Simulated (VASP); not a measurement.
# Lattice vibrations of MnS, part 3 of 4

Aim: the phonon dispersion and thermal properties of MnS. The start is a computed cell from the Materials Project.

VASP 6.6.1, plane waves and PAW; the level of theory is named at each step.

So far. Step 2 (Relax the host): The run ended after 6 ionic steps, 0.085 eV below its first step, once forces and stress met EDIFFG = -0.02. Step 3 (Relax the host again, on a new basis): The run ended after 6 ionic steps, 0.008 eV below its first step, once forces and stress met EDIFFG = -0.02.

## (4) Tight relaxation

Level of this step: PBEsol, spin-polarised from a ferromagnetic start (one magnetic atom a cell); plane waves and PAW (Mn, S) (VASP).

Force constants are second derivatives, so residual forces and stress must first be far smaller than in an ordinary relaxation. Mesh or cutoff differ from the step before, as the input shows, which can move the cell too.

INCAR reads:

```
SYSTEM = MnS
PREC = Accurate
ENCUT = 350
EDIFF = 1E-08
NELM = 120
ISMEAR = 1
SIGMA = 0.2
LREAL = .FALSE.
ALGO = Fast
GGA = PS
NBANDS = 16
ISPIN = 2
MAGMOM = 4 0
LASPH = .TRUE.
LMAXMIX = 4
LORBIT = 11
LWAVE = .FALSE.
LCHARG = .FALSE.
KPAR = 4
IBRION = 1
NSW = 30
ISIF = 3
EDIFFG = -0.002
POTIM = 0.4
```

POSCAR reads:

```
MnS
1.0
    1.7464767422      1.0083288173      2.8497446986
   -1.7464767422      1.0083288173      2.8497446986
    0.0000000000     -2.0166576345      2.8497446986
Mn S
1 1
Direct
    0.0000000000      0.0000000000      0.0000000000
    0.5000000000      0.5000000000      0.5000000000
```

KPOINTS reads:

```
Automatic mesh
0
Gamma
12 12 12
0 0 0
```

PAW data sets: Mn and S (PBE family, release 64).

Started as:

```
> mpirun -np 4 vasp_std
```

The log of the run:

```text
[... set-up lines as in an earlier step ...]
 entering main loop
       N       E                     dE             d eps       ncg     rms          rms(c)
DAV:   1     0.410466133872E+02    0.41047E+02   -0.43889E+03 12976   0.593E+02
DAV:   2    -0.133630522141E+02   -0.54410E+02   -0.46204E+02 13688   0.145E+02
DAV:   3    -0.161613044714E+02   -0.27983E+01   -0.27539E+01 15848   0.374E+01
DAV:   4    -0.162185178728E+02   -0.57213E-01   -0.57188E-01 14168   0.512E+00
DAV:   5    -0.162206407370E+02   -0.21229E-02   -0.21228E-02 17128   0.108E+00    0.131E+01
RMM:   6    -0.153948546848E+02    0.82579E+00   -0.49321E+00 12096   0.246E+01    0.158E+01
RMM:   7    -0.149521852719E+02    0.44267E+00   -0.72149E-01 12106   0.106E+01    0.748E+00
RMM:   8    -0.149749411760E+02   -0.22756E-01   -0.11356E-01 12360   0.195E+00    0.382E+00
RMM:   9    -0.149674275605E+02    0.75136E-02   -0.34453E-02 12455   0.110E+00    0.111E+00
RMM:  10    -0.149717763357E+02   -0.43488E-02   -0.43911E-03 12928   0.665E-01    0.324E-01
RMM:  11    -0.149721184208E+02   -0.34209E-03   -0.15492E-03 12770   0.271E-01    0.165E-01
RMM:  12    -0.149721594149E+02   -0.40994E-04   -0.34042E-04 13230   0.144E-01    0.131E-01
RMM:  13    -0.149721660974E+02   -0.66825E-05   -0.83104E-05 13154   0.642E-02    0.720E-02
RMM:  14    -0.149721721339E+02   -0.60365E-05   -0.25027E-05 12790   0.363E-02    0.324E-02
RMM:  15    -0.149721758147E+02   -0.36808E-05   -0.47654E-06 13051   0.176E-02    0.900E-03
RMM:  16    -0.149721761064E+02   -0.29167E-06   -0.10871E-06 13762   0.699E-03    0.160E-03
RMM:  17    -0.149721761225E+02   -0.16156E-07   -0.13462E-07 12478   0.229E-03    0.126E-03
RMM:  18    -0.149721761117E+02    0.10774E-07   -0.18992E-08 10242   0.118E-03    0.457E-04
RMM:  19    -0.149721761130E+02   -0.12028E-08   -0.51965E-09  9507   0.763E-04
   1 F= -.14972176E+02 E0= -.14971806E+02  d E =-.149722E+02  mag=     4.1684
 BRION: g(F)=  0.150E-59 g(S)=  0.167E-02
 bond charge predicted
       N       E                     dE             d eps       ncg     rms          rms(c)
DAV:   1    -0.149785596403E+02   -0.63835E-02   -0.12460E-01 15600   0.523E+00    0.841E-01
RMM:   2    -0.149737064486E+02    0.48532E-02   -0.62275E-03 12216   0.992E-01    0.686E-01
RMM:   3    -0.149734490493E+02    0.25740E-03   -0.23511E-03 12185   0.291E-01    0.207E-01
RMM:   4    -0.149732959471E+02    0.15310E-03   -0.11023E-03 12967   0.237E-01    0.129E-01
RMM:   5    -0.149732958484E+02    0.98642E-07   -0.17493E-04 13176   0.932E-02    0.892E-02
RMM:   6    -0.149732821129E+02    0.13735E-04   -0.28803E-05 12817   0.402E-02    0.366E-02
RMM:   7    -0.149732776023E+02    0.45106E-05   -0.66441E-06 12799   0.235E-02    0.134E-02
RMM:   8    -0.149732768918E+02    0.71053E-06   -0.31157E-06 13145   0.103E-02    0.522E-03
RMM:   9    -0.149732769453E+02   -0.53459E-07   -0.49256E-07 13557   0.510E-03    0.372E-03
RMM:  10    -0.149732769541E+02   -0.88429E-08   -0.60317E-08 11482   0.155E-03
   2 F= -.14973277E+02 E0= -.14973185E+02  d E =-.110084E-02  mag=     4.2082
[...]
3 F= -.14973378E+02 E0= -.14973415E+02  d E =-.101044E-03  mag=     4.2243
 BRION: g(F)=  0.375E-63 g(S)=  0.487E-05 retain N=  1 mean eig= 1.32
 eig:   1.323
 bond charge predicted
       N       E                     dE             d eps       ncg     rms          rms(c)
DAV:   1    -0.149734031054E+02   -0.25112E-04   -0.51842E-04 15840   0.334E-01    0.531E-02
RMM:   2    -0.149733829525E+02    0.20153E-04   -0.25701E-05 12216   0.636E-02    0.438E-02
RMM:   3    -0.149733818619E+02    0.10906E-05   -0.96056E-06 12200   0.186E-02    0.133E-02
RMM:   4    -0.149733813895E+02    0.47237E-06   -0.43739E-06 13002   0.149E-02    0.821E-03
RMM:   5    -0.149733814833E+02   -0.93823E-07   -0.66282E-07 13068   0.587E-03    0.566E-03
RMM:   6    -0.149733816333E+02   -0.15003E-06   -0.11239E-07 12376   0.253E-03    0.216E-03
RMM:   7    -0.149733816800E+02   -0.46702E-07   -0.27564E-08 10756   0.164E-03    0.836E-04
RMM:   8    -0.149733816858E+02   -0.57898E-08   -0.11612E-08  9303   0.847E-04
   4 F= -.14973382E+02 E0= -.14973402E+02  d E =-.368800E-05  mag=     4.2222
 BRION: g(F)=  0.154E-59 g(S)=  0.240E-06 retain N=  1 mean eig= 1.25
 eig:   1.252
 reached required accuracy - stopping structural energy minimisation
```

Wall time 37 s (4 MPI ranks of Intel Xeon 6975P-C (Granite Rapids), shared host); peak memory 0.78 GiB.

Parts of OUTCAR (step 4):

```text
  LATTYP: Found a trigonal (rhomboedric) cell.
 ALAT       =     3.4911248706
 COS(alpha) =     0.4994760735

The static configuration has the point symmetry D_3d.

 Found    189 irreducible k-points:

   k-points           NKPTS =    189   k-points in BZ     NKDIM =    189   number of bands    NBANDS=     16

   ENCUT  =  350.0 eV  25.72 Ry    5.07 a.u.   5.33  5.33  5.33*2*pi/ulx,y,z

   NELECT =      13.0000    total number of electrons

 E-fermi :   6.9968

 spin component 1
 k-point     1 :       0.0000    0.0000    0.0000
  band No.  band energies     occupation
    ...
      5       3.7265      1.00000
      6       3.7265      1.00000
      7       5.0027      1.00000
      8       5.0027      1.00000
      9       5.0055      1.00000
     10       9.8866     -0.00000
     11      15.9416      0.00000
     12      15.9416      0.00000
     13      15.9458      0.00000
     14      17.7201      0.00000
    ...

 k-point     2 :       0.0833   -0.0000    0.0000
  band No.  band energies     occupation
    ...
      5       3.6831      1.00000
      6       3.6836      1.00000
      7       4.7716      1.00000
      8       5.3819      1.00000
      9       5.3837      1.00000
     10      10.3545     -0.00000
     11      15.2230      0.00000
     12      15.9287      0.00000
     13      15.9325      0.00000
     14      18.3904      0.00000
    ...

 k-point     3 :       0.1667   -0.0000    0.0000
  band No.  band energies     occupation
    ...
      5       3.8055      1.00000
      6       3.8060      1.00000
      7       4.5672      1.00000
      8       6.0714      1.00000
      9       6.0726      1.00000
     10      11.1734      0.00000
     11      14.4467      0.00000
     12      15.5512      0.00000
     13      15.5548      0.00000
     14      17.6143      0.00000
    ...

 k-point     4 :       0.2500   -0.0000   -0.0000
  band No.  band energies     occupation
    ...
      5       3.9847      1.00000
      6       3.9852      1.00000
      7       4.5712      1.00000
      8       6.7786      1.03218
      9       6.7794      1.03198
     10      11.2420      0.00000
     11      14.5589      0.00000
     12      14.5617      0.00000
     13      14.7661      0.00000
     14      17.8867      0.00000
    ...

  Total       -0.0021608     -0.0021608      0.0017565      0.0000000      0.0000000      0.0000000
  in kB       -0.1133929     -0.1133929      0.0921785      0.0000000      0.0000000      0.0000000
  external PRESSURE =      -0.0448691 kB  Pullay stress =       0.0000000 kB

  energy-cutoff  :      350.00
  volume of cell :       30.53
      direct lattice vectors                 reciprocal lattice vectors
     1.754273017  1.012829999  2.863881329     0.285018350  0.164555421  0.116392160
    -1.754273017  1.012829999  2.863881329    -0.285018350  0.164555421  0.116392160
     0.000000000 -2.025659997  2.863881329     0.000000000 -0.329110842  0.116392160

 POSITION                                       TOTAL-FORCE (eV/Angst)
 -----------------------------------------------------------------------------------
     -0.00000      0.00000     -0.00000         0.000000     -0.000000     -0.000000
      0.00000      0.00000      4.29582         0.000000      0.000000      0.000000
 -----------------------------------------------------------------------------------
    total drift:                               -0.000000     -0.000000     -0.000000

  FREE ENERGIE OF THE ION-ELECTRON SYSTEM (eV)
  ---------------------------------------------------
  free  energy   TOTEN  =       -14.9733816858 eV

  energy  without entropy=      -14.9734415192  energy(sigma->0) =      -14.97340163

 total charge
# of ion       s       p       d       tot
------------------------------------------
    1        0.251   0.270   4.990   5.511
    2        1.323   2.394   0.000   3.717
--------------------------------------------------
tot          1.575   2.664   4.990   9.228

 magnetization (x)
# of ion       s       p       d       tot
------------------------------------------
    1        0.055   0.043   3.761   3.859
    2        0.027   0.043   0.000   0.070
--------------------------------------------------
tot          0.081   0.087   3.761   3.929

[... 3 parts as in an earlier step ...]

[... 11 further parts left out ...]
```

The steps of the relaxation:

```
step  energy less that of the first step (eV)  largest force (eV/Å)  pressure (GPa)  volume (Å³)
   1                                   0.0000                0.0000            0.90        30.11
   2                                  -0.0011                0.0000            0.29        30.41
   3                                  -0.0012                0.0000           -0.05        30.55
   4                                  -0.0012                0.0000            0.00        30.53
```

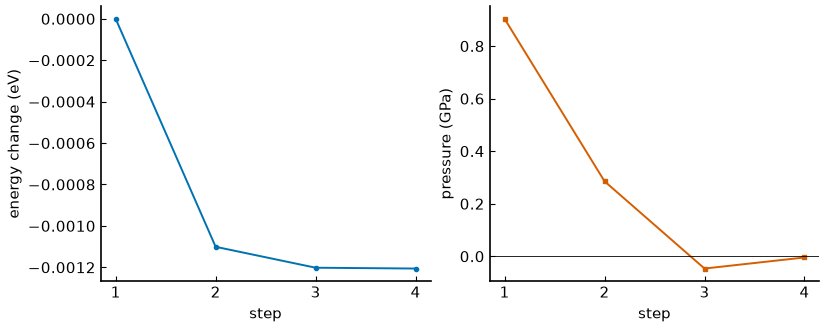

Energy and pressure along the relaxation.

```
conventional cell, symmetrised  before  after  change
                         a (Å)   4.938  4.961  +0.5 %
                         b (Å)   4.938  4.961  +0.5 %
                         c (Å)   4.938  4.961  +0.5 %
              volume (Å³/atom)   15.06  15.27  +1.4 %
```

The relaxed structure:

```xyz
2
Lattice="1.7543 1.0128 2.8639 -1.7543 1.0128 2.8639 0.0000 -2.0257 2.8639" Properties=species:S:1:pos:R:3 pbc="T T T"
Mn    0.0000    0.0000    0.0000
S     0.0000    0.0000    4.2958
```

Numbers from this step:

```
electronic cycles                                 : 47
Fermi energy                                      : 6.997 eV
pressure                                          : -0.004487 GPa
moment of the cell, from the last line of the log : 4.22 μB
```

Spin moment in the PAW sphere by atom:

```
atom  spin moment in the PAW sphere (μB)
 Mn1                                3.86
  S2                                0.07
```

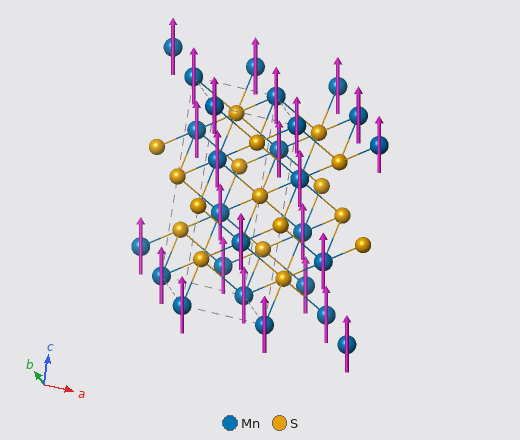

Spin moment in the PAW sphere as arrows, the longest 3.86 μB. Up and down stand for the sign. Arrows give size and sign along the axis of quantisation, drawn up and down the page. Bonds to atoms that aren't drawn are left out. 2×2×1 conventional cells are drawn. Some periodic images of atoms are drawn too.

The run ended after 4 ionic steps, 0.001 eV below its first step, once forces and stress met EDIFFG = -0.002.

## (5) Force constants in the supercell

This step: PBEsol, spin-polarised from a ferromagnetic start; plane waves and PAW (Mn, S) (VASP 6.6.1).

System of this step: MnS. The cell holds 54 atoms: 27 Mn and 27 S. Its edges and angles: a = 10.524 Å, b = 10.524 Å, c = 10.524 Å, α = 60.0°, β = 60.0°, γ = 60.0°. It derives from MnS.

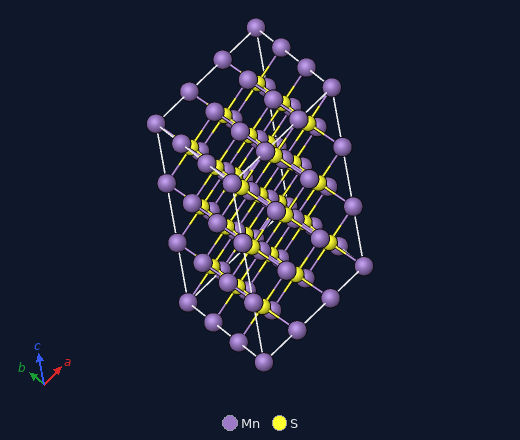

The cell of this step (manganese light purple, sulfur yellow). Bonds to atoms that aren't drawn are left out. Some periodic images of atoms are drawn too.

Each independent atom is moved by 0.015 Å both ways; the forces give the force constants out to half the supercell.

INCAR reads:

```
SYSTEM = MnS
PREC = Accurate
ENCUT = 350
EDIFF = 1E-07
NELM = 120
ISMEAR = 1
SIGMA = 0.2
LREAL = Auto
ALGO = Fast
GGA = PS
NBANDS = 279
ISPIN = 2
MAGMOM = 4 4 4 4 4 4 4 4 4 4 4 4 4 4 4 4 4 4 4 4 4 4 4 4 4 4 4 0 0 0 0 0 0 0 0 0 0 0 0 0 0 0 0 0 0 0 0 0 0 0 0 0 0 0
LASPH = .TRUE.
LMAXMIX = 4
LWAVE = .FALSE.
LCHARG = .FALSE.
KPAR = 4
IBRION = 6
NSW = 1
NFREE = 2
POTIM = 0.015
ISIF = 0
ADDGRID = .TRUE.
```

POSCAR reads:

```
MnS
1.0
    5.2628190507      3.0384899958      8.5916439879
   -5.2628190507      3.0384899958      8.5916439879
    0.0000000000     -6.0769799910      8.5916439879
Mn S
27 27
Direct
    0.0000000000      0.0000000000      0.0000000000
    0.0000000000      0.0000000000      0.3333333333
    0.0000000000      0.0000000000      0.6666666667
    0.0000000000      0.3333333333      0.0000000000
    0.0000000000      0.3333333333      0.3333333333
    0.0000000000      0.3333333333      0.6666666667
    0.0000000000      0.6666666667      0.0000000000
    0.0000000000      0.6666666667      0.3333333333
    0.0000000000      0.6666666667      0.6666666667
    0.3333333333      0.0000000000      0.0000000000
    0.3333333333      0.0000000000      0.3333333333
    0.3333333333      0.0000000000      0.6666666667
    0.3333333333      0.3333333333      0.0000000000
    0.3333333333      0.3333333333      0.3333333333
    0.3333333333      0.3333333333      0.6666666667
    0.3333333333      0.6666666667      0.0000000000
    0.3333333333      0.6666666667      0.3333333333
    0.3333333333      0.6666666667      0.6666666667
    0.6666666667      0.0000000000      0.0000000000
    0.6666666667      0.0000000000      0.3333333333
    0.6666666667      0.0000000000      0.6666666667
    0.6666666667      0.3333333333      0.0000000000
    0.6666666667      0.3333333333      0.3333333333
    0.6666666667      0.3333333333      0.6666666667
    0.6666666667      0.6666666667      0.0000000000
    0.6666666667      0.6666666667      0.3333333333
    0.6666666667      0.6666666667      0.6666666667
    0.1666666667      0.1666666667      0.1666666667
    0.1666666667      0.1666666667      0.5000000000
    0.1666666667      0.1666666667      0.8333333333
    0.1666666667      0.5000000000      0.1666666667
    0.1666666667      0.5000000000      0.5000000000
    0.1666666667      0.5000000000      0.8333333333
    0.1666666667      0.8333333333      0.1666666667
    0.1666666667      0.8333333333      0.5000000000
    0.1666666667      0.8333333333      0.8333333333
    0.5000000000      0.1666666667      0.1666666667
    0.5000000000      0.1666666667      0.5000000000
    0.5000000000      0.1666666667      0.8333333333
    0.5000000000      0.5000000000      0.1666666667
    0.5000000000      0.5000000000      0.5000000000
    0.5000000000      0.5000000000      0.8333333333
    0.5000000000      0.8333333333      0.1666666667
    0.5000000000      0.8333333333      0.5000000000
    0.5000000000      0.8333333333      0.8333333333
    0.8333333333      0.1666666667      0.1666666667
    0.8333333333      0.1666666667      0.5000000000
    0.8333333333      0.1666666667      0.8333333333
    0.8333333333      0.5000000000      0.1666666667
    0.8333333333      0.5000000000      0.5000000000
    0.8333333333      0.5000000000      0.8333333333
    0.8333333333      0.8333333333      0.1666666667
    0.8333333333      0.8333333333      0.5000000000
    0.8333333333      0.8333333333      0.8333333333
```

KPOINTS reads:

```
Automatic mesh
0
Gamma
4 4 4
0 0 0
```

Started as:

```
> mpirun -np 4 vasp_std
```

The log of the run:

```text
[banner, memory and clock lines left out]
running    4 mpi-ranks, on    1 nodes
 distrk:  each k-point on    1 cores,    4 groups
 distr:  one band on    1 cores,    1 groups

 POSCAR found type information on POSCAR MnS
 POSCAR found :  2 types and      54 ions
 [... a notice as in an earlier step ...]

 LDA part: xc-table for (Slater+PW92), standard interpolation
 POSCAR, INCAR and KPOINTS ok, starting setup
 FFT: planning ... GRIDC
 FFT: planning ... GRID_SOFT
 FFT: planning ... GRID
 WAVECAR not read
 entering main loop
       N       E                     dE             d eps       ncg     rms          rms(c)
DAV:   1     0.311181809248E+04    0.31118E+04   -0.10138E+05 14532   0.981E+02
DAV:   2     0.882400291682E+02   -0.30236E+04   -0.28565E+04 14508   0.327E+02
DAV:   3    -0.386041612872E+03   -0.47428E+03   -0.41407E+03 19186   0.132E+02
DAV:   4    -0.436475940147E+03   -0.50434E+02   -0.48272E+02 22760   0.525E+01
DAV:   5    -0.437828821784E+03   -0.13529E+01   -0.13400E+01 22536   0.120E+01    0.677E+01
RMM:   6    -0.403897586986E+03    0.33931E+02   -0.29794E+02 14703   0.550E+01    0.840E+01
RMM:   7    -0.403569092745E+03    0.32849E+00   -0.68906E+01 15733   0.214E+01    0.365E+01
RMM:   8    -0.404021200048E+03   -0.45211E+00   -0.18713E+01 16800   0.849E+00    0.216E+01
RMM:   9    -0.404155559157E+03   -0.13436E+00   -0.42338E+00 15205   0.494E+00    0.588E+00
RMM:  10    -0.404279041742E+03   -0.12348E+00   -0.12477E+00 17176   0.236E+00    0.242E+00
RMM:  11    -0.404319276482E+03   -0.40235E-01   -0.45970E-01 15685   0.128E+00    0.108E+00
RMM:  12    -0.404318828220E+03    0.44826E-03   -0.77312E-02 17732   0.582E-01    0.858E-01
RMM:  13    -0.404318243719E+03    0.58450E-03   -0.10762E-02 16305   0.202E-01    0.421E-01
RMM:  14    -0.404318682482E+03   -0.43876E-03   -0.31630E-03 16468   0.922E-02    0.164E-01
RMM:  15    -0.404318700021E+03   -0.17539E-04   -0.68622E-04 18094   0.451E-02    0.711E-02
RMM:  16    -0.404318692971E+03    0.70497E-05   -0.99526E-05 15752   0.276E-02    0.252E-02
RMM:  17    -0.404318698329E+03   -0.53581E-05   -0.36566E-05 15966   0.893E-03    0.909E-03
RMM:  18    -0.404318698041E+03    0.28782E-06   -0.65856E-06 16907   0.585E-03    0.817E-03
RMM:  19    -0.404318697995E+03    0.46039E-07   -0.17069E-06 14344   0.198E-03    0.431E-03
RMM:  20    -0.404318697997E+03   -0.18299E-08   -0.27201E-07 11390   0.121E-03
   1 F= -.40431870E+03 E0= -.40431925E+03  d E =0.166241E-02  mag=   113.9980
 Found     4 degrees of freedom:
 Finite differences POTIM= 0.01500 DOF=   4
 bond charge predicted
       N       E                     dE             d eps       ncg     rms          rms(c)
DAV:   1    -0.404308759598E+03    0.99384E-02   -0.72434E-01 28688   0.115E+00    0.815E-01
RMM:   2    -0.404316250696E+03   -0.74911E-02   -0.11533E-02 29475   0.276E-01    0.472E-01
RMM:   3    -0.404318228257E+03   -0.19776E-02   -0.20978E-03 27975   0.114E-01    0.218E-01
RMM:   4    -0.404318143340E+03    0.84917E-04   -0.77755E-04 28434   0.847E-02    0.101E-01
RMM:   5    -0.404318150455E+03   -0.71146E-05   -0.44898E-04 32750   0.377E-02    0.419E-02
RMM:   6    -0.404318147764E+03    0.26908E-05   -0.52073E-05 34056   0.128E-02    0.339E-02
RMM:   7    -0.404318138800E+03    0.89640E-05   -0.15920E-05 29954   0.869E-03    0.221E-02
RMM:   8    -0.404318136799E+03    0.20007E-05   -0.15054E-05 32760   0.676E-03    0.885E-03
RMM:   9    -0.404318137234E+03   -0.43479E-06   -0.32908E-06 30615   0.339E-03    0.802E-03
RMM:  10    -0.404318137016E+03    0.21781E-06   -0.46515E-07 22292   0.191E-03    0.375E-03
RMM:  11    -0.404318136955E+03    0.61449E-07   -0.19341E-07 19619   0.101E-03
   2 F= -.40431814E+03 E0= -.40431869E+03  d E =0.166285E-02  mag=   113.9979
[...]
3 F= -.40431814E+03 E0= -.40431869E+03  d E =0.166332E-02  mag=   113.9978
[...]
4 F= -.40431814E+03 E0= -.40431869E+03  d E =0.166235E-02  mag=   113.9979
[...]
5 F= -.40431814E+03 E0= -.40431869E+03  d E =0.166365E-02  mag=   113.9979
[...]
6 F= -.40431796E+03 E0= -.40431851E+03  d E =0.165182E-02  mag=   113.9978
[...]
7 F= -.40431796E+03 E0= -.40431851E+03  d E =0.165182E-02  mag=   113.9978
[...]
8 F= -.40431796E+03 E0= -.40431851E+03  d E =0.165190E-02  mag=   113.9978
 Finite differences progress:
  Degree of freedom:   4/  4
  Displacement:        1/  2
  Total:               7/  8
 bond charge predicted
       N       E                     dE             d eps       ncg     rms          rms(c)
DAV:   1    -0.404311600808E+03    0.63565E-02   -0.87113E-01 14847   0.114E+00    0.437E-01
RMM:   2    -0.404315886667E+03   -0.42859E-02   -0.45416E-02 15306   0.681E-01    0.266E-01
RMM:   3    -0.404318505184E+03   -0.26185E-02   -0.22373E-02 16581   0.292E-01    0.423E-01
RMM:   4    -0.404318105771E+03    0.39941E-03   -0.38198E-03 16538   0.139E-01    0.155E-01
RMM:   5    -0.404318075641E+03    0.30130E-04   -0.53947E-04 17731   0.390E-02    0.126E-01
RMM:   6    -0.404318016691E+03    0.58951E-04   -0.78291E-05 15423   0.232E-02    0.104E-01
RMM:   7    -0.404317979501E+03    0.37189E-04   -0.44515E-04 17161   0.307E-02    0.415E-02
RMM:   8    -0.404318003915E+03   -0.24413E-04   -0.10271E-04 18484   0.153E-02    0.452E-02
RMM:   9    -0.404317988579E+03    0.15335E-04   -0.73478E-06 15393   0.584E-03    0.369E-02
RMM:  10    -0.404317973804E+03    0.14775E-04   -0.22031E-05 16361   0.676E-03    0.231E-02
RMM:  11    -0.404317970698E+03    0.31065E-05   -0.50616E-05 18092   0.914E-03    0.811E-03
RMM:  12    -0.404317969961E+03    0.73653E-06   -0.28963E-06 14578   0.401E-03    0.452E-03
RMM:  13    -0.404317969518E+03    0.44287E-06   -0.14412E-06 14795   0.224E-03    0.328E-03
RMM:  14    -0.404317969548E+03   -0.30079E-07   -0.45776E-07 12304   0.117E-03
   9 F= -.40431797E+03 E0= -.40431852E+03  d E =0.165179E-02  mag=   113.9978
 Finite differences progress:
  Degree of freedom:   4/  4
  Displacement:        2/  2
  Total:               8/  8
```

Wall time 2.7 h (4 MPI ranks); peak memory 24 GiB; 11 h of CPU time.

(Part 3 of 4 ends here.)

[Lines on the potential files, build, host, timing and source positions are cut from VASP's logs without a mark.]

[Logs are printed without paths, hosts, clocks, repeated set-up lines and the standing remarks that a program may print on its own settings, such as how far it seeks lower states.]

[Hosts, paths, dates, database ids (printed as entryN), source tags and the programs' standing remarks are cut or masked in the printed files.]

[Runs that stopped without an error message from VASP are left out.]
